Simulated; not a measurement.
# C2H6B2O: single points with varied inputs, part 2 of 2

Gaussian basis; the settings change from run to run. The steps go on from the part before.

## 7. revPBE/6-31G*

Options: atoms shaken by 0.15 Å, D4 dispersion.

in.yaml reads:

```yaml
crystal:
  periodic: [false, false, false]
  atoms:
    - {symbol: C, position_ang: [-1.274501, 0.397374, 0.847907]}
    - {symbol: C, position_ang: [0.354057, -0.274103, 0.330755]}
    - {symbol: B, position_ang: [1.207861, 0.522943, -0.818804]}
    - {symbol: O, position_ang: [1.718813, -0.412778, -1.044534]}
    - {symbol: B, position_ang: [0.379417, -1.267243, -0.969432]}
    - {symbol: H, position_ang: [-1.040193, 1.134823, 1.675593]}
    - {symbol: H, position_ang: [-1.900761, -0.335484, 1.225826]}
    - {symbol: H, position_ang: [-1.969877, 0.864905, 0.219444]}
    - {symbol: H, position_ang: [0.724638, -0.797429, 1.175096]}
    - {symbol: H, position_ang: [1.845200, 1.773000, -0.835111]}
    - {symbol: H, position_ang: [-0.207431, -1.813548, -1.638113]}
basis:
  gaussian: {orbitals: "6-31G*"}
hamiltonian: {xc: {name: revPBE}, dispersion: d4}
output: {forces: true}
```

The run is started by

```sh
$ dft run in.yaml --threads 2 --pin off --events-out ev --progress --plain --max-ram 4352MiB
```

What it wrote:

```text
Functional definition: revPBE
  name "revPBE"
  cite "Zhang & Yang, Phys. Rev. Lett. 80, 890 (1998) doi:10.1103/PhysRevLett.80.890"
  cite "Perdew, Burke & Ernzerhof, Phys. Rev. Lett. 77, 3865 (1996) doi:10.1103/PhysRevLett.77.3865"
  parameter kappa = 1.245
  parameter beta = 0.06672455060314922
  exchange = pbe_x(kappa = kappa, mu = beta*pi^2/3)
  correlation = pbe_c(beta = beta)
1015 factors; their error is unknown
mean field evaluation 1: about -5553.1116 eV, gradient 7.1e1 eV
mean field evaluation 2: about -5498.2746 eV, gradient 1.5e2 eV
mean field evaluation 4: about -5563.4943 eV, gradient 1.3e1 eV
mean field evaluation 8: about -5563.8884 eV, gradient 1.5e-1 eV
mean field evaluation 16: about -5563.8047 eV, gradient 6.1e-4 eV
mean field -5563.80467548 eV, -204.4660505415 hartree, gradient 1.5e-5 eV, S^2 0.000000; 0 other end points of the search recorded, 0 dependent functions left out
the calculation of the forces begins
reference -5563.80470669 eV, -204.4660516888 hartree; 18, 18 occupied and 69, 69 virtual orbitals, 1015 factors
Total energy: -5564.42291538 eV, -204.4887704389 hartree
Atom 0 at    -1.274501     0.397374     0.847907 Å, force     4.485963     0.135810     1.331958 eV/Å
Atom 1 at     0.354057    -0.274103     0.330755 Å, force    -9.113561     1.437986    -1.025350 eV/Å
Atom 2 at     1.207861     0.522943    -0.818804 Å, force    -9.603426    22.346170     9.019394 eV/Å
Atom 3 at     1.718813    -0.412778    -1.044534 Å, force    14.200481   -24.115360   -11.351941 eV/Å
Atom 4 at     0.379417    -1.267243    -0.969432 Å, force     4.265249     6.373868     6.593385 eV/Å
Atom 5 at    -1.040193     1.134823     1.675593 Å, force    -0.187701    -0.610169    -0.567532 eV/Å
Atom 6 at    -1.900761    -0.335484     1.225826 Å, force    -1.045050    -2.346488     1.546753 eV/Å
Atom 7 at    -1.969877     0.864905     0.219444 Å, force    -0.354776     1.302296    -2.327756 eV/Å
Atom 8 at     0.724638    -0.797429     1.175096 Å, force     1.388682     0.197497     1.166224 eV/Å
Atom 9 at     1.845200     1.773000    -0.835111 Å, force    -1.578847    -1.742047    -0.402932 eV/Å
Atom 10 at    -0.207431    -1.813548    -1.638113 Å, force    -2.457016    -2.979564    -3.982202 eV/Å
Dipole moment:    -0.136249    -0.382782    -0.132060 e Å
```

Wall time 1.3 s (2 threads of Intel Xeon at 2.80GHz, shared host).

Largest force 30.201 eV/Å, dipole 2.05 D.

## 8. RPA/aug-pcseg-2

Set apart from the defaults: charge -1, multiplicity 2, atoms shaken by 0.08 Å.

in.yaml reads:

```yaml
crystal:
  periodic: [false, false, false]
  atoms:
    - {symbol: C, position_ang: [-1.178320, 0.496828, 0.822621]}
    - {symbol: C, position_ang: [0.108237, -0.176451, 0.146153]}
    - {symbol: B, position_ang: [1.279592, 0.696678, -0.468502]}
    - {symbol: O, position_ang: [1.804342, -0.596104, -1.197266]}
    - {symbol: B, position_ang: [0.418157, -0.905160, -0.927418]}
    - {symbol: H, position_ang: [-1.072989, 1.002256, 1.616341]}
    - {symbol: H, position_ang: [-1.902948, -0.527257, 1.203231]}
    - {symbol: H, position_ang: [-1.710994, 0.899266, -0.192221]}
    - {symbol: H, position_ang: [0.583838, -0.640001, 1.199886]}
    - {symbol: H, position_ang: [1.682431, 1.580004, -0.674773]}
    - {symbol: H, position_ang: [-0.090150, -1.759723, -1.790030]}
basis:
  gaussian: {orbitals: aug-pcseg-2}
total_charge: -1
magnetization: {spin_polarized: true, initial_magnetization: 1}
hamiltonian: {xc: {name: HF}}
correlation: {method: rpa}
```

Launched as before.

What it wrote:

```text
Functional definition: HF
  name "HF"
  cite "Fock, Z. Phys. 61, 126 (1930) doi:10.1007/BF01340294"
  parent pbe
  exchange = exact_x
  correlation = 0
2242 factors; integrals over basis functions are off by at most 8.8e-4 eV
mean field evaluation 1: about -5530.4008 eV, gradient 2.3e1 eV
mean field evaluation 2: about -5530.4026 eV, gradient 2.3e1 eV
mean field evaluation 4: about -5533.9588 eV, gradient 4.1e0 eV
mean field evaluation 8: about -5534.3786 eV, gradient 6.5e-1 eV
mean field evaluation 16: about -5534.4934 eV, gradient 1.5e-2 eV
mean field evaluation 32: about -5534.4941 eV, gradient 6.2e-2 eV
mean field evaluation 64: about -5534.2858 eV, gradient 4.2e-1 eV
mean field evaluation 96: about -5534.4640 eV, gradient 6.6e-1 eV
mean field evaluation 128: about -5534.4933 eV, gradient 1.3e-3 eV
a density is far from that of the atoms, so the factors are made again for it
2303 factors; integrals over basis functions are off by at most 8.7e-4 eV
mean field evaluation 160: about -5534.4517 eV, gradient 3.4e-1 eV
mean field evaluation 192: about -5534.4695 eV, gradient 5.4e-1 eV
mean field evaluation 224: about -5534.4655 eV, gradient 1.4e0 eV
mean field evaluation 256: about -5534.2111 eV, gradient 1.0e0 eV
mean field evaluation 288: about -5534.4933 eV, gradient 2.4e-4 eV
mean field -5534.49326366 eV, -203.3888760251 hartree, gradient 2.3e-6 eV, S^2 0.750052; 14 other end points of the search recorded, 0 dependent functions left out
5 core orbitals not correlated: weight in the atoms' cores, before any rotation towards them, 1.000 or more for the frozen orbitals, at most 0.000 for the correlated occupied ones
reference -5534.49326366 eV, -203.3888760251 hartree; 14, 13 occupied and 349, 350 virtual orbitals, 2303 factors
Total energy: -5560.19419840 eV, -204.3333679561 hartree
```

Run time: 5.3 min. Hardware: 2 threads of Intel Xeon at 2.80GHz, shared host; peak memory 2 GiB.

⟨S²⟩ 0.750.

## 9. r2SCAN/pcseg-2

Set apart from the defaults: unrestricted orbitals.

in.yaml reads:

```yaml
crystal:
  periodic: [false, false, false]
  atoms:
    - {symbol: C, position_ang: [-1.189726, 0.379576, 0.763424]}
    - {symbol: C, position_ang: [0.145045, -0.187692, 0.341255]}
    - {symbol: B, position_ang: [1.305332, 0.545012, -0.430781]}
    - {symbol: O, position_ang: [1.736064, -0.526811, -1.210113]}
    - {symbol: B, position_ang: [0.469500, -1.041852, -0.940867]}
    - {symbol: H, position_ang: [-1.082786, 1.100596, 1.577837]}
    - {symbol: H, position_ang: [-1.871226, -0.403333, 1.105675]}
    - {symbol: H, position_ang: [-1.682568, 0.897306, -0.062768]}
    - {symbol: H, position_ang: [0.660815, -0.719769, 1.153685]}
    - {symbol: H, position_ang: [1.690868, 1.664622, -0.586833]}
    - {symbol: H, position_ang: [-0.115918, -1.764856, -1.689916]}
basis:
  gaussian: {orbitals: pcseg-2}
magnetization: {spin_polarized: true, initial_magnetization: 0}
hamiltonian: {xc: {name: r2SCAN}}
output: {forces: true}
```

The command is unchanged.

What it wrote:

```text
Functional definition: r2SCAN
  name "r2SCAN"
  cite "Furness, Kaplan, Ning, Perdew & Sun, J. Phys. Chem. Lett. 11, 8208 (2020) doi:10.1021/acs.jpclett.0c02405"
  cite "Furness, Kaplan, Ning, Perdew & Sun, J. Phys. Chem. Lett. 11, 9248 (2020) doi:10.1021/acs.jpclett.0c03077"
  parent r2scan
  parameter k0 = 0.174
  parameter k1 = 0.065
  parameter a1 = 4.9479
  exchange = r2scan_x(k0 = k0, k1 = k1, a1 = a1)
  correlation = r2scan_c
1142 factors; their error is unknown
mean field evaluation 1: about -5559.0729 eV, gradient 5.4e1 eV
mean field evaluation 2: about -5543.4992 eV, gradient 7.7e1 eV
mean field evaluation 4: about -5571.3289 eV, gradient 8.1e0 eV
mean field evaluation 8: about -5571.5953 eV, gradient 1.5e-1 eV
mean field evaluation 16: about -5571.5156 eV, gradient 3.9e-4 eV
mean field -5571.51560458 eV, -204.7494219594 hartree, gradient 3.6e-5 eV, S^2 0.000000; 0 other end points of the search recorded, 0 dependent functions left out
the calculation of the forces begins
reference -5571.51562545 eV, -204.7494227262 hartree; 18, 18 occupied and 216, 216 virtual orbitals, 1142 factors
Total energy: -5571.51562545 eV, -204.7494227262 hartree
Atom 0 at    -1.189726     0.379576     0.763424 Å, force    -0.145032     0.054528     0.067081 eV/Å
Atom 1 at     0.145045    -0.187692     0.341255 Å, force     0.064697    -0.036633     0.010529 eV/Å
Atom 2 at     1.305332     0.545012    -0.430781 Å, force    -0.039079     0.091752     0.054837 eV/Å
Atom 3 at     1.736064    -0.526811    -1.210113 Å, force     0.226838    -0.072951    -0.145296 eV/Å
Atom 4 at     0.469500    -1.041852    -0.940867 Å, force    -0.106549    -0.037528     0.013214 eV/Å
Atom 5 at    -1.082786     1.100596     1.577837 Å, force    -0.014062    -0.020976    -0.022472 eV/Å
Atom 6 at    -1.871226    -0.403333     1.105675 Å, force     0.012635     0.030543    -0.007076 eV/Å
Atom 7 at    -1.682568     0.897306    -0.062768 Å, force     0.021455    -0.019313     0.027465 eV/Å
Atom 8 at     0.660815    -0.719769     1.153685 Å, force    -0.012338     0.006899    -0.000641 eV/Å
Atom 9 at     1.690868     1.664622    -0.586833 Å, force    -0.022613    -0.032854    -0.010101 eV/Å
Atom 10 at    -0.115918    -1.764856    -1.689916 Å, force     0.014047     0.036534     0.012460 eV/Å
Dipole moment:    -0.182126     0.027013     0.214792 e Å
```

It took 8.5 s on 2 threads of Intel Xeon at 2.80GHz, shared host.

Largest force 0.279 eV/Å, dipole 1.36 D, ⟨S²⟩ 0.000.

## 10. rPW86-PBE/def2-mTZVPP

This run has finite nuclei, D3(BJ) dispersion.

in.yaml, as its differences from that of step 9:

```diff
@@ -15,5 +15,3 @@
 basis:
-  gaussian: {orbitals: pcseg-2}
-magnetization: {spin_polarized: true, initial_magnetization: 0}
-hamiltonian: {xc: {name: r2SCAN}}
-output: {forces: true}
+  gaussian: {orbitals: def2-mTZVPP, nuclear_model: gaussian}
+hamiltonian: {xc: {name: rPW86-PBE}, dispersion: d3bj}
```

Same command.

What it wrote:

```text
Functional definition: rPW86-PBE
  name "rPW86-PBE"
  cite "Murray, Lee & Langreth, J. Chem. Theory Comput. 5, 2754 (2009) doi:10.1021/ct900365q"
  cite "Perdew, Burke & Ernzerhof, Phys. Rev. Lett. 77, 3865 (1996) doi:10.1103/PhysRevLett.77.3865"
  parent pbe
  exchange = rpw86_x
  correlation = pbe_c
1215 factors; their error is unknown
mean field evaluation 1: about -5572.0850 eV, gradient 8.4e1 eV
mean field evaluation 2: about -5536.8364 eV, gradient 1.5e2 eV
mean field evaluation 4: about -5586.3061 eV, gradient 1.8e1 eV
mean field evaluation 8: about -5586.9562 eV, gradient 2.3e-1 eV
mean field evaluation 16: about -5586.9335 eV, gradient 1.2e-4 eV
mean field -5586.93349949 eV, -205.3160191466 hartree, gradient 3.0e-5 eV, S^2 0.000000; 0 other end points of the search recorded, 0 dependent functions left out
reference -5586.93361883 eV, -205.3160235322 hartree; 18, 18 occupied and 112, 112 virtual orbitals, 1215 factors
Total energy: -5587.12873750 eV, -205.3231940112 hartree
```

Run time: 3.4 s. Hardware: 2 threads of Intel Xeon at 2.80GHz, shared host.

## 11. The runs in one table

```
                level  charge  multiplicity               geometry  functions  energy (eV)     time
     PBEsol/6-31++G**       0             1   scaled, point charge        131    -5542.960    5.5 s
        wB97X/pcseg-2       1             2                 shaken        234    -5558.644     18 s
        wPBEh/pcseg-2       0             1  relaxed, point charge        234    -5571.177    3.4 s
      PBE/aug-cc-pVTZ       0             1                relaxed        368    -5567.397      6 s
      PBE0/def2-mTZVP      -1             2  relaxed, point charge        118    -5567.946     18 s
        revPBE/6-31G*       0             1                 shaken         87    -5564.423    1.3 s
      RPA/aug-pcseg-2      -1             2                 shaken        368    -5560.194  5.3 min
       r2SCAN/pcseg-2       0             1                relaxed        234    -5571.516    8.5 s
rPW86-PBE/def2-mTZVPP       0             1                relaxed        130    -5587.129    3.4 s
```

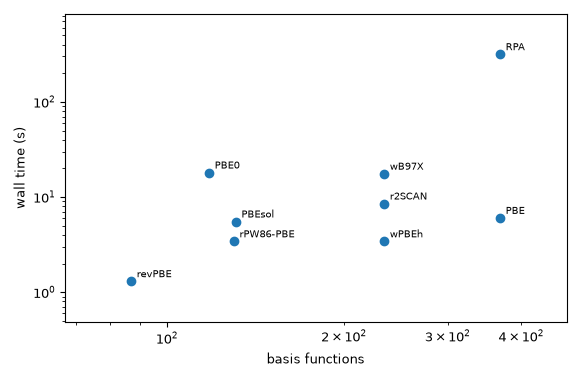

Wall time against the number of basis functions (shared host).

## 12. Results

This closing draws on all 2 parts.

| quantity | value |
| --- | --- |
| runs | 9 |
| quickest | revPBE/6-31G*, 1.3 s |
| slowest | RPA/aug-pcseg-2, 5.3 min |
| spread of total energies, same state and geometry | 19.7 eV |

Run time spans a factor of 243, from revPBE/6-31G* to RPA/aug-pcseg-2. The jobs differ in tasks and options as well as level. Total energies at one charge and spin differ by 20 eV between levels, so only differences within one level mean anything. At the PBE0-D4/def2-TZVP geometry and in the same state, runs without warnings or point charges leave forces up to 0.28 eV/Å (r2SCAN/pcseg-2), against 30.2 eV/Å where the atoms were moved.
